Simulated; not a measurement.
# BiOBr (P4/nmm): the gap up the ladder of methods, part 2 of 2

What gap does each level of theory give for BiOBr (P4/nmm), and in what time?

Density functionals, hybrids and G0W0, plane waves, PAW. Known limits of the many-body steps: finite bands, screening cutoff and k mesh; no spin-orbit coupling in G0W0.

So far. Step 5 (HSE06 on the 4×4×2 mesh): Over mesh and listed points the gap is 3.035 eV, from k = (0.000, 0.400, 0.500) to k = (0.000, 0.000, 0.500). The least direct gap found is 3.279 eV, at k = (0.000, 0.000, 0.500). On the 4×4×2 mesh alone the same run gives 3.192 eV, so that mesh misses an edge of HSE06: 3.192 − 3.035 = +0.157 eV. HSE06 against LDA: 3.035 − 2.039 = +0.996 eV.

The database entry behind the starting cell differs from later determinations by our own check (0.1 to 0.3 % short, probably kX units), so it need not match the best structure at ambient conditions.

In doubt: masses and optical values from hybrid runs of this build are listed as unsure (step 8), which bears on the screening that GW takes from such a start.

## (7) G0W0@LDA, 4×4×2 mesh, 1111 empty bands, screening to 250 eV

G0W0 replaces the xc potential by a self-energy built once from the orbitals of the start. Levels are corrected in the window of bands that the input names, at points of the mesh.

This step: G0W0 on LDA, plane waves, PAW.

input.yaml reads:

```yaml
crystal:
  lattice:
    - [3.916, 0.0, 0.0]
    - [0.0, 3.916, 0.0]
    - [0.0, 0.0, 8.077]
  atoms:
    - { symbol: Bi, position: [0.0, 0.5, 0.154] }
    - { symbol: Bi, position: [0.5, 0.0, 0.846] }
    - { symbol: Br, position: [0.0, 0.5, 0.653] }
    - { symbol: Br, position: [0.5, 0.0, 0.347] }
    - { symbol: O, position: [0.0, 0.0, 0.0] }
    - { symbol: O, position: [0.5, 0.5, 0.0] }
kpoints:
  mp_grid: { grid: [4, 4, 2] }
hamiltonian:
  xc: lda
scf:
  occupations: { method: fixed }
gw:
  n_empty_bands: 1111
  ecut_chi: 250.0
  qp_bands: [v2, c2]
  qp_kpoints: band_edges
  screening: { model: contour_deformation }
```

Command:

```console
dft run input.yaml --threads 3 --pin off --max-ram 64512MiB --backend cuda --events-out ev --progress --plain --runs-dir out --devices 1 --max-vram 24GiB  # rebuilt from the run's record
```

Numbers of over 12 decimals in the logs are rounded to 6 here.

Output:

```text
GPUs: using 1 of 1 available (devices: 1).
[...]
GPU FFT provider: cuFFT
GPU libraries: cuBLAS 13.8.2, cuFFT 12.4.0, cuSOLVER 12.3.4
Crystal: 6 atoms, lattice volume = 123.861 Å³
Basis set: ecut = 420 eV, 2419 PW (Γ)
Bands: 34, of which v1, the nominal top of the filled ones, is band 28 counted from 1 (27 counted from 0)
Symmetry: 16 space group operations
[...]
k-points: 12 of 32
[...]
1    30      9.6153    -9.4705    -3.9999   -13.9999  0.8087    10.1478    10.1449  root
[...]
10    27      6.4978   -19.8763     2.5936   -16.4133  0.7429     5.6116     5.6284  root
    10    28      6.4978   -19.8763     2.5936   -16.4133  0.7429     5.6116     5.6284  root
    10    29     10.5245   -10.4290    -3.8622   -14.7464  0.7990    10.9818    10.9796  root
    10    30     10.5245   -10.4290    -3.8622   -14.7464  0.7990    10.9818    10.9796  root
[key lines of the parts left out:]
SCF converged after 7 iterations
Free energy (F): -30671.888215 eV
Fermi energy:    7.174507 eV
```

Run time: 57 s. Hardware: 1 × NVIDIA H100 80GB HBM3 (shared by 3 runs) with 3 threads of AMD EPYC 7R13 (Zen 3), shared host; peak memory 3.9 GiB.

This step gave:

```yaml
bands_summed: 1139
rpa_eps_infinity_on_this_mesh_eigenvalues: 5.565, 7.516, 7.516
plane_waves_in_the_screening_matrix: 1109
g0w0_gap_over_the_corrected_points: 3.285 eV
k_of_the_valence_top: 0, -0.5, -0.5
k_of_the_conduction_bottom: 0, 0, -0.5
starting_gap_on_the_mesh: 2.159 eV
z_at_the_valence_top: 0.7527
z_at_the_conduction_bottom: 0.8045
least_direct_g0w0_gap_over_the_corrected_points: 3.487 eV
```

Over 10 of 12 irreducible mesh points the G0W0 gap is 3.285 eV, from k = (0.000, -0.500, -0.500) to k = (0.000, 0.000, -0.500). The LDA gap of this run on the mesh is 2.159 eV. The two states that bound the G0W0 gap lie that far apart at the start, so the correction of the gap is 3.285 − 2.159 = +1.126 eV.

## (8) G0W0@HSE06, 4×4×2 mesh, 1111 empty bands, screening to 250 eV

This step: G0W0 on HSE06, plane waves, PAW.

Changes to input.yaml since step 7:

```diff
@@ -15,3 +15,3 @@
 hamiltonian:
-  xc: lda
+  xc: hse06
 scf:
```

Output:

```text
GPUs: using 1 of 1 available (devices: 1).
[...]
GPU FFT provider: cuFFT
GPU libraries: cuBLAS 13.8.2, cuFFT 12.4.0, cuSOLVER 12.3.4
Crystal: 6 atoms, lattice volume = 123.861 Å³
Basis set: ecut = 420 eV, 2419 PW (Γ)
Bands: 34, of which v1, the nominal top of the filled ones, is band 28 counted from 1 (27 counted from 0)
Symmetry: 16 space group operations
[...]
k-points: 12 of 32
[...]
1    29     10.0128    -9.3088    -3.6271   -12.9744  0.8312    10.0513    10.0513  root
     1    30     10.4434    -9.0895    -3.8625   -12.9697  0.8337    10.4612    10.4612  root
[...]
10    27      5.9912   -19.9366     2.3083   -17.0327  0.7798     5.3907     5.3956  root
    10    28      5.9912   -19.9366     2.3083   -17.0327  0.7798     5.3907     5.3956  root
    10    29     11.2365    -9.9808    -3.7119   -13.7701  0.8261    11.3140    11.3139  root
    10    30     11.2365    -9.9808    -3.7119   -13.7701  0.8261    11.3140    11.3139  root
[key lines of the parts left out:]
Free energy (F): -31506.443570 eV
Fermi energy:    6.821188 eV
```

Elapsed: 2.8 min, on 1 × NVIDIA H100 80GB HBM3 (shared by 3 runs) with 3 threads; peak memory 4.2 GiB.

Numbers from this step:

- bands summed: 1139
- RPA ε∞ on this mesh (eigenvalues): 4.287, 5.543, 5.543
- plane waves in the screening matrix: 1109
- G0W0 gap over the corrected points: 3.753 eV
- k of the valence top: 0, -0.5, -0.5
- k of the conduction bottom: 0, 0, -0.5
- starting gap on the mesh: 3.192 eV
- Z at the valence top: 0.7886
- Z at the conduction bottom: 0.8312
- least direct G0W0 gap over the corrected points: 3.993 eV

Over 10 of 12 irreducible mesh points the G0W0 gap is 3.753 eV, from k = (0.000, -0.500, -0.500) to k = (0.000, 0.000, -0.500). The HSE06 gap of this run on the mesh is 3.192 eV. The two states that bound the G0W0 gap lie that far apart at the start, so the correction of the gap is 3.753 − 3.192 = +0.561 eV. G0W0@HSE06 against G0W0@LDA with 1139 bands: 3.753 − 3.285 = +0.468 eV, with the same mesh, files and cutoffs, and both edges at the same k points.

## (9) G0W0@r2SCAN, 4×4×2 mesh, 1111 empty bands, screening to 250 eV

This step: G0W0 on r2SCAN, plane waves, PAW.

Changes to input.yaml since step 8:

```diff
@@ -15,3 +15,3 @@
 hamiltonian:
-  xc: hse06
+  xc: r2scan
 scf:
```

Output:

```text
GPUs: using 1 of 1 available (devices: 1).
[...]
GPU FFT provider: cuFFT
GPU libraries: cuBLAS 13.8.2, cuFFT 12.4.0, cuSOLVER 12.3.4
Crystal: 6 atoms, lattice volume = 123.861 Å³
Basis set: ecut = 500 eV, 3133 PW (Γ), exchange–correlation on 120×120×240 points (64 copies of the dense FFT grid, shifted against one another)
Bands: 34, of which v1, the nominal top of the filled ones, is band 28 counted from 1 (27 counted from 0)
[...]
1    30     10.3339    -9.2756    -3.8961   -13.2322  0.8209    10.3944    10.3944  root
[...]
10    27      6.4677   -19.9884     2.5090   -16.6355  0.7625     5.6111     5.6238  root
    10    28      6.4677   -19.9884     2.5090   -16.6355  0.7625     5.6111     5.6238  root
    10    29     11.1175   -10.1719    -3.7525   -14.0683  0.8134    11.2617    11.2615  root
    10    30     11.1175   -10.1719    -3.7525   -14.0683  0.8134    11.2617    11.2615  root
[key lines of the parts left out:]
SCF converged after 7 iterations
Free energy (F): -31547.204791 eV
Fermi energy:    7.218562 eV
```

The job ended after 83 s (1 × NVIDIA H100 80GB HBM3 (shared by 3 runs) with 3 threads; peak memory 4.2 GiB).

Numbers from this step:

```yaml
bands_summed: 1139
rpa_eps_infinity_on_this_mesh_eigenvalues: 4.638, 6.166, 6.166
plane_waves_in_the_screening_matrix: 1109
g0w0_gap_over_the_corrected_points: 3.492 eV
k_of_the_valence_top: 0, -0.5, -0.5
k_of_the_conduction_bottom: 0, 0, -0.5
starting_gap_on_the_mesh: 2.678 eV
z_at_the_valence_top: 0.7714
z_at_the_conduction_bottom: 0.8188
least_direct_g0w0_gap_over_the_corrected_points: 3.732 eV
```

Over 10 of 12 irreducible mesh points the G0W0 gap is 3.492 eV, from k = (0.000, -0.500, -0.500) to k = (0.000, 0.000, -0.500). The r2SCAN gap of this run on the mesh is 2.678 eV. The two states that bound the G0W0 gap lie that far apart at the start, so the correction of the gap is 3.492 − 2.678 = +0.814 eV. G0W0@r2SCAN against G0W0@HSE06 with 1139 bands: 3.492 − 3.753 = −0.261 eV. The runs also differ in plane-wave cutoff (420 eV and 500 eV), so how much of this comes from the start alone is not known.

## (10) All levels together

Each gap is the least one over the points named; times are wall times on shared hosts, not benchmarks. A G0W0 time includes the run's own self-consistent start. Runs with listed points see these and the mesh alone, so an edge that moves elsewhere is missed. Rows marked * are further runs, not shown as steps, whose inputs differ from the G0W0 step on the same start in the columns given; solver thresholds can differ too. Symmetry makes (0.000, 0.000, 0.500) and (0.000, 0.000, -0.500) one point.

| level | mesh | files, cutoff | bands summed, screening | points | gap (eV) | valence top | conduction bottom | least direct gap (eV) | time |
| --- | --- | --- | --- | --- | --- | --- | --- | --- | --- |
| LDA | 6×6×4 | soft_2 PAW, 420 eV | - | mesh and path | 2.039 | (0.000, 0.400, 0.500) | (0.000, 0.000, 0.400) | 2.214 | 2.9 s |
| LDA+SOC | 6×6×4 | soft_2 PAW, 420 eV | - | mesh and listed points | 1.698 | (0.000, 0.400, 0.500) | (0.000, 0.000, 0.400) | 1.838 | 5.2 s |
| r2SCAN | 6×6×4 | soft_2 PAW, 500 eV | - | mesh and listed points | 2.546 | (0.000, 0.400, 0.500) | (0.000, 0.000, 0.500) | 2.760 | 3.5 s |
| HSE06 | 4×4×2 | soft_2 PAW, 420 eV | - | mesh and listed points | 3.035 | (0.000, 0.400, 0.500) | (0.000, 0.000, 0.500) | 3.279 | 9.5 s |
| PBE0 | 4×4×2 | soft_2 PAW, 420 eV | - | mesh and listed points | 3.708 | (0.000, 0.400, 0.500) | (0.000, 0.000, 0.500) | 3.959 | 34 s |
| G0W0@LDA* | 4×4×2 | soft_2 PAW, 420 eV | 210, 75 eV | 10 of 12 irreducible mesh points | 3.028 | (0.000, -0.500, 0.000) | (0.000, 0.000, -0.500) | 3.276 | 7.2 s |
| G0W0@LDA* | 4×4×2 | soft_2 PAW, 420 eV | 544, 150 eV | 10 of 12 irreducible mesh points | 3.197 | (0.000, -0.500, -0.500) | (0.000, 0.000, -0.500) | 3.428 | 15 s |
| G0W0@LDA | 4×4×2 | soft_2 PAW, 420 eV | 1139, 250 eV | 10 of 12 irreducible mesh points | 3.285 | (0.000, -0.500, -0.500) | (0.000, 0.000, -0.500) | 3.487 | 57 s |
| G0W0@HSE06 | 4×4×2 | soft_2 PAW, 420 eV | 1139, 250 eV | 10 of 12 irreducible mesh points | 3.753 | (0.000, -0.500, -0.500) | (0.000, 0.000, -0.500) | 3.993 | 2.8 min |
| G0W0@r2SCAN | 4×4×2 | soft_2 PAW, 500 eV | 1139, 250 eV | 10 of 12 irreducible mesh points | 3.492 | (0.000, -0.500, -0.500) | (0.000, 0.000, -0.500) | 3.732 | 83 s |

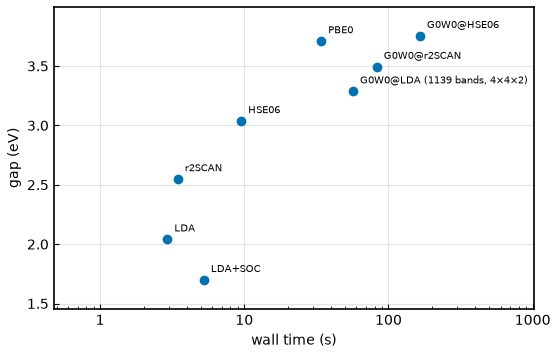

Gap against wall time for the runs shown as steps.

## (11) Results

```json
{
 "LDA, over mesh and path": "2.039 eV",
 "LDA+SOC, over mesh and listed points": "1.698 eV",
 "r2SCAN, over mesh and listed points": "2.546 eV",
 "HSE06, over mesh and listed points": "3.035 eV",
 "PBE0, over mesh and listed points": "3.708 eV",
 "G0W0@LDA (1139 bands, 4×4×2), over 10 of 12 irreducible mesh points": "3.285 eV",
 "G0W0@HSE06, over 10 of 12 irreducible mesh points": "3.753 eV",
 "G0W0@r2SCAN, over 10 of 12 irreducible mesh points": "3.492 eV",
 "known limits": "finite bands, screening cutoff and k mesh; no spin-orbit coupling in G0W0"
}
```

**Reading.** The rows run from 1.698 eV (LDA+SOC) to 3.753 eV (G0W0@HSE06). They differ in mesh, plane-wave cutoff, bands and screening cutoff of G0W0 and the points over which the gap was sought as well as in level, so only pairs that share these are like for like. LDA+SOC against LDA: 1.698 − 2.039 = −0.341 eV, with the same mesh, set of files (read in its fully relativistic form for the spin-orbit run) and cutoff, and both edges at the same k points. The spin-orbit run sees mesh and listed points alone, so its gap is an upper bound: the coupling can move an edge off these points, and the change over the zone, its sign included where it is small, is not known. PBE0 against HSE06: 3.708 − 3.035 = +0.673 eV, with the same mesh, files and cutoff, and both edges at the same k points. G0W0@HSE06 against G0W0@LDA with 1139 bands: 3.753 − 3.285 = +0.468 eV, with the same mesh, files and cutoffs, and both edges at the same k points. G0W0@LDA (1139 bands, 4×4×2) moves the gap of its own start on the mesh by 3.285 − 2.159 = +1.126 eV, between the same two levels. Over mesh and path, LDA puts the valence top at k = (0.000, 0.400, 0.500) and conduction bottom at k = (0.000, 0.000, 0.400), where no G0W0 correction was computed. The G0W0 gap over the whole zone is therefore not known from this run; at its settings it can only be equal to or under the 3.285 eV found, and no correction is carried over from another point. For the start itself the gap is 2.039 eV over mesh and path and 2.159 eV on the mesh of the G0W0 run, in runs that differ in mesh (6×6×4 and 4×4×2). G0W0@HSE06 moves the gap of its own start on the mesh by 3.753 − 3.192 = +0.561 eV, between the same two levels. Over mesh and listed points, HSE06 puts the valence top at k = (0.000, 0.400, 0.500), where no G0W0 correction was computed. The G0W0 gap over the whole zone is therefore not known from this run; at its settings it can only be equal to or under the 3.753 eV found, and no correction is carried over from another point. For the start itself the gap is 3.035 eV over mesh and listed points and 3.192 eV on the mesh of the G0W0 run. G0W0@r2SCAN moves the gap of its own start on the mesh by 3.492 − 2.678 = +0.814 eV, between the same two levels. Over mesh and listed points, r2SCAN puts the valence top at k = (0.000, 0.400, 0.500), where no G0W0 correction was computed. The G0W0 gap over the whole zone is therefore not known from this run; at its settings it can only be equal to or under the 3.492 eV found, and no correction is carried over from another point. For the start itself the gap is 2.546 eV over mesh and listed points and 2.678 eV on the mesh of the G0W0 run, in runs that differ in mesh (6×6×4 and 4×4×2). What spin-orbit coupling does to the G0W0 levels was not computed, so no sum with the G0W0 gap is formed. For G0W0@LDA: from 210 bands and 75 eV to 1139 bands and 250 eV the gap moves by 3.285 − 3.028 = +0.257 eV (rung by rung 3.028, 3.197, 3.285 eV); bands and screening cutoff rise together, so their parts are not told apart. The states that bound the gap change along the series, so no limit is drawn and it is not known. The other G0W0 rows are shown at one basis each (1139 bands), so their distance from the limit is not known here. The G0W0 runs are scalar-relativistic. No pair of G0W0 runs that differ in the mesh alone is shown (4×4×2 is a supercell whose nearest images lie 16 Å apart), so the error from the mesh is not known here. G0W0@LDA runs of this series with other atomic data on the same mesh, not shown as steps, give 3.319 eV (hard PAW, 930 eV, 1693 bands, screening to 325 eV); where bands and cutoffs differ too, the part of the files is not isolated.

[Paths, hosts, dates, memory and timing lines, banners, echoed tables and standing remarks are left out of the program output.]

[Logs are printed without paths, hosts, clocks, repeated set-up lines and the standing remarks that a program may print on its own settings, such as how far it seeks lower states.]

[Runs of the session that timed out or met a known fault of the program may be left out.]

[Cells called generated may have been cut or substituted from an entry of the Crystallography Open Database or the Materials Project.]

[Hosts, paths, dates, database ids (printed as entryN), source tags and the programs' standing remarks are cut or masked in the printed files.]

[Where an RPA ε∞ is given, it is that of the G0W0 mesh and is not shown converged in it. Names of k-points follow the symmetry that the program found, which can be lower than the space group named. Band edges on a path are those of the sampled points; other points can move an edge, and change direct to indirect where valleys lie close.]

[Hybrid gaps are those of their k-mesh and are not shown converged in it.]
